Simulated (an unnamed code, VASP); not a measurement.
# TiFe in two plane-wave programs

One calculation is typed for both programs; each brings its own data sets and cutoff. How far apart do they land? The cell comes out of the VASP series on this material, whose earlier steps may have relaxed, scaled or displaced it; both programs get it as it stands.

Calculated with the unnamed code; plane waves, with VASP 6.6.1 beside it; relaxation of cell and atoms at PBE.

## (1) The structure

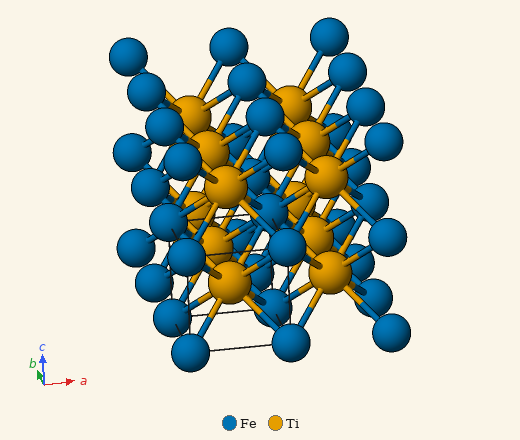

Start, viewed slightly off an axis; iron blue, titanium orange. 2×3×2 cells are drawn. Some periodic images of atoms are drawn too.

Structure file:

```cif
data_structure
_symmetry_space_group_name_H-M 'Pm-3m'
_symmetry_Int_Tables_number 221
_cell_length_a 2.9498
_cell_length_b 2.9498
_cell_length_c 2.9498
_cell_angle_alpha 90.000
_cell_angle_beta 90.000
_cell_angle_gamma 90.000
_cell_volume 25.67
loop_
_atom_site_label
_atom_site_type_symbol
_atom_site_symmetry_multiplicity
_atom_site_Wyckoff_symbol
_atom_site_fract_x
_atom_site_fract_y
_atom_site_fract_z
_atom_site_occupancy
Fe1 Fe 1 a 0.00000 0.00000 0.00000 1
Ti1 Ti 1 b 0.50000 0.50000 0.50000 1
```

## (2) VASP: relaxation of cell and atoms, PBE

The relaxed volume is the usual yardstick between codes: its relative difference is about their pressure difference at one cell divided by the bulk modulus.

Lines of VASP's logs that name or quote its potential files are left out.

INCAR

```
SYSTEM = TiFe
PREC = Accurate
ENCUT = 450
EDIFF = 1E-06
NELM = 100
ISMEAR = 1
SIGMA = 0.15
LREAL = .FALSE.
ALGO = Normal
GGA = PE
NBANDS = 20
ISPIN = 2
MAGMOM = 3 1
LASPH = .TRUE.
LMAXMIX = 4
LORBIT = 11
LWAVE = .FALSE.
LCHARG = .FALSE.
KPAR = 4
IBRION = 2
NSW = 50
ISIF = 3
EDIFFG = -0.006
```

POSCAR

```
TiFe
1.0
    2.9498485182      0.0000000000      0.0000000000
    0.0000000000      2.9498485182      0.0000000000
    0.0000000000      0.0000000000      2.9498485182
Fe Ti
1 1
Direct
    0.0000000000      0.0000000000      0.0000000000
    0.5000000000      0.5000000000      0.5000000000
```

KPOINTS

```
Automatic mesh
0
Gamma
16 16 16
0 0 0
```

Potentials, in the order of the species: Fe and Ti_sv (PBE family, release 64).

Launch:

```bash
mpirun -np 4 vasp_std
```

Numbers of over 12 decimals in the logs are rounded to 6 here.

The log of the run:

```text
[banner, memory and clock lines left out]
running    4 mpi-ranks, on    1 nodes
 distrk:  each k-point on    1 cores,    4 groups
 distr:  one band on    1 cores,    1 groups

 POSCAR found type information on POSCAR FeTi
 POSCAR found :  2 types and       2 ions
 LDA part: xc-table for (Slater+PW92), standard interpolation
 POSCAR, INCAR and KPOINTS ok, starting setup
 FFT: planning ... GRIDC
 FFT: planning ... GRID_SOFT
 FFT: planning ... GRID
 WAVECAR not read
 entering main loop
       N       E                     dE             d eps       ncg     rms          rms(c)
DAV:   1     0.158839455659E+03    0.15884E+03   -0.91592E+03 13920   0.118E+03
DAV:   2    -0.436090875786E+01   -0.16320E+03   -0.15558E+03 13280   0.301E+02
DAV:   3    -0.174756095025E+02   -0.13115E+02   -0.12774E+02 19976   0.822E+01
DAV:   4    -0.180663460342E+02   -0.59074E+00   -0.58733E+00 15796   0.136E+01
DAV:   5    -0.180833869920E+02   -0.17041E-01   -0.17038E-01 15768   0.232E+00    0.185E+01
DAV:   6    -0.189382664872E+02   -0.85488E+00   -0.14079E+01 14824   0.488E+01    0.152E+01
DAV:   7    -0.180658946773E+02    0.87237E+00   -0.20647E+01 16864   0.400E+01    0.144E+01
DAV:   8    -0.169443439323E+02    0.11216E+01   -0.52150E+00 16868   0.193E+01    0.314E+00
DAV:   9    -0.169297426357E+02    0.14601E-01   -0.13287E-01 17352   0.326E+00    0.196E+00
DAV:  10    -0.169432205228E+02   -0.13478E-01   -0.10491E-01 17892   0.271E+00    0.108E+00
DAV:  11    -0.169412813532E+02    0.19392E-02   -0.14345E-02 17132   0.114E+00    0.306E-01
DAV:  12    -0.169414901431E+02   -0.20879E-03   -0.30476E-03 18712   0.450E-01    0.140E-01
DAV:  13    -0.169413810062E+02    0.10914E-03   -0.32522E-04 18748   0.126E-01    0.611E-02
DAV:  14    -0.169413716662E+02    0.93400E-05   -0.90406E-05 19112   0.647E-02    0.307E-02
DAV:  15    -0.169413820024E+02   -0.10336E-04   -0.82426E-05 19236   0.642E-02    0.165E-02
DAV:  16    -0.169413861076E+02   -0.41052E-05   -0.30443E-05 19684   0.373E-02    0.771E-03
DAV:  17    -0.169413866662E+02   -0.55860E-06   -0.38887E-06  8400   0.134E-02
   1 F= -.16941387E+02 E0= -.16941701E+02  d E =-.169414E+02  mag=     0.0001
 curvature:   0.00 expect dE= 0.000E+00 dE for cont linesearch  0.000E+00
 trial: gam= 0.00000 g(F)=  0.000E+00 g(S)=  0.268E-06 ort = 0.000E+00 (trialstep = 0.100E+01)
 search vector abs. value=  0.268E-06
 reached required accuracy - stopping structural energy minimisation
```

From OUTCAR (step 2):

```text
ion  position               nearest neighbor table
   1  0.000  0.000  0.000-   2 2.55   2 2.55   2 2.55   2 2.55   2 2.55   2 2.55   2 2.55   2 2.55

  LATTYP: Found a simple cubic cell.
 ALAT       =     2.9498485182

 Subroutine GETGRP returns: Found 48 space group operations
 (whereof 48 operations were pure point group operations)

The static configuration has the point symmetry O_h .

 Found    165 irreducible k-points:

   k-points           NKPTS =    165   k-points in BZ     NKDIM =    165   number of bands    NBANDS=     20

   dimension x,y,z NGX =    20 NGY =   20 NGZ =   20
   dimension x,y,z NGXF=    40 NGYF=   40 NGZF=   40

   ENCUT  =  450.0 eV  33.07 Ry    5.75 a.u.   5.10  5.10  5.10*2*pi/ulx,y,z

   NELECT =      20.0000    total number of electrons

 k-points in reciprocal lattice and weights: Automatic mesh
   0.00000000  0.00000000  0.00000000       0.000
   0.06250000  0.00000000  0.00000000       0.001
   0.12500000  0.00000000  0.00000000       0.001
   0.18750000  0.00000000  0.00000000       0.001
   0.25000000  0.00000000  0.00000000       0.001
   0.31250000  0.00000000  0.00000000       0.001
   0.37500000  0.00000000  0.00000000       0.001
   0.43750000  0.00000000  0.00000000       0.001
   0.50000000  0.00000000  0.00000000       0.001
[...]
0.50000000  0.50000000  0.43750000       0.001
   0.50000000  0.50000000  0.50000000       0.000

 average (electrostatic) potential at core
       1 -40.8063       2 -72.3909

 E-fermi :   8.5327

 spin component 1
 k-point     1 :       0.0000    0.0000    0.0000
  band No.  band energies     occupation
    ...
      6       4.7687      1.00000
      7       4.7687      1.00000
      8       7.4921      1.00000
      9       7.4922      1.00000
     10       7.4922      1.00000
     11       9.7909     -0.00000
     12       9.7909     -0.00000
     13      11.6957      0.00000
     14      11.6957      0.00000
     15      11.6957      0.00000
    ...

 k-point     2 :       0.0625    0.0000    0.0000
  band No.  band energies     occupation
    ...
      6       4.8074      1.00000
      7       4.8107      1.00000
      8       7.4862      1.00000
      9       7.4863      1.00000
     10       7.5100      1.00000
     11       9.7426     -0.00000
     12       9.8101     -0.00000
     13      11.5766      0.00000
     14      11.5766      0.00000
     15      11.6735      0.00000
    ...

 k-point     3 :       0.1250    0.0000    0.0000
  band No.  band energies     occupation
    ...
      6       4.9224      1.00000
      7       4.9288      1.00000
      8       7.4700      1.00000
      9       7.4701      1.00000
     10       7.5611      1.00000
     11       9.5992     -0.00000
     12       9.8604     -0.00000
     13      11.2629     -0.00000
     14      11.2629     -0.00000
     15      11.6089      0.00000
    ...

 k-point     4 :       0.1875    0.0000    0.0000
  band No.  band energies     occupation
    ...
      6       5.0991      1.00000
      7       5.1094      1.00000
      8       7.4493      1.00000
      9       7.4493      1.00000
     10       7.6409      1.00000
     11       9.3690     -0.00000
     12       9.9224     -0.00000
     13      10.8460     -0.00000
     14      10.8460     -0.00000
     15      11.5089     -0.00000
    ...

 k-point     5 :       0.2500    0.0000    0.0000
  band No.  band energies     occupation
    ...
      6       5.2809      1.00000
      7       5.3607      1.00000
      8       7.4312      1.00000
      9       7.4312      1.00000
     10       7.7404      1.00000
     11       9.0647     -0.00000
     12       9.9557     -0.00000
     13      10.4084     -0.00000
     14      10.4084     -0.00000
     15      11.3855     -0.00000
    ...

 k-point     6 :       0.3125    0.0000    0.0000
  band No.  band energies     occupation
    ...
      6       5.4167      1.00000
      7       5.6626      1.00000
      8       7.4214      1.00000
      9       7.4214      1.00000
     10       7.8472      1.00000
     11       8.7082     -0.03496
     12       9.9005     -0.00000
     13      10.0091     -0.00000
     14      10.0091     -0.00000
     15      11.2550     -0.00000
    ...

  Total        0.0019232      0.0019232      0.0019232      0.0000000      0.0000000     -0.0000000
  in kB        0.1200409      0.1200409      0.1200409      0.0000000      0.0000000     -0.0000000
  external PRESSURE =       0.1200409 kB  Pullay stress =       0.0000000 kB

  energy-cutoff  :      450.00
  volume of cell :       25.67
      direct lattice vectors                 reciprocal lattice vectors
     2.949848518  0.000000000  0.000000000     0.339000458  0.000000000  0.000000000
     0.000000000  2.949848518  0.000000000     0.000000000  0.339000458  0.000000000
     0.000000000  0.000000000  2.949848518     0.000000000  0.000000000  0.339000458

 POSITION                                       TOTAL-FORCE (eV/Angst)
 -----------------------------------------------------------------------------------
      0.00000      0.00000      0.00000         0.000000      0.000000      0.000000
      1.47492      1.47492      1.47492         0.000000      0.000000      0.000000
 -----------------------------------------------------------------------------------
    total drift:                               -0.000000      0.000000      0.000000

  FREE ENERGIE OF THE ION-ELECTRON SYSTEM (eV)
  ---------------------------------------------------
  free  energy   TOTEN  =       -16.9413866662 eV

  energy  without entropy=      -16.9423298012  energy(sigma->0) =      -16.94170104

 reached required accuracy - stopping structural energy minimisation

 total charge
# of ion       s       p       d       tot
------------------------------------------
    1        0.512   0.492   6.378   7.382
    2        2.264   6.204   1.899  10.366
--------------------------------------------------
tot          2.776   6.696   8.277  17.749

 magnetization (x)
# of ion       s       p       d       tot
------------------------------------------
    1        0.000  -0.000   0.002   0.001
    2       -0.000  -0.000  -0.001  -0.001
--------------------------------------------------
tot         -0.000  -0.000   0.001   0.000

[... 6 further parts left out ...]
```

(Continued in part 2 of 2.)

[Lines on the potential files, build, host, timing and source positions are cut from VASP's logs without a mark.]

[Logs are printed without paths, hosts, clocks, repeated set-up lines and the standing remarks that a program may print on its own settings, such as how far it seeks lower states.]

[Hosts, paths, dates, database ids (printed as entryN), source tags and the programs' standing remarks are cut or masked in the printed files.]
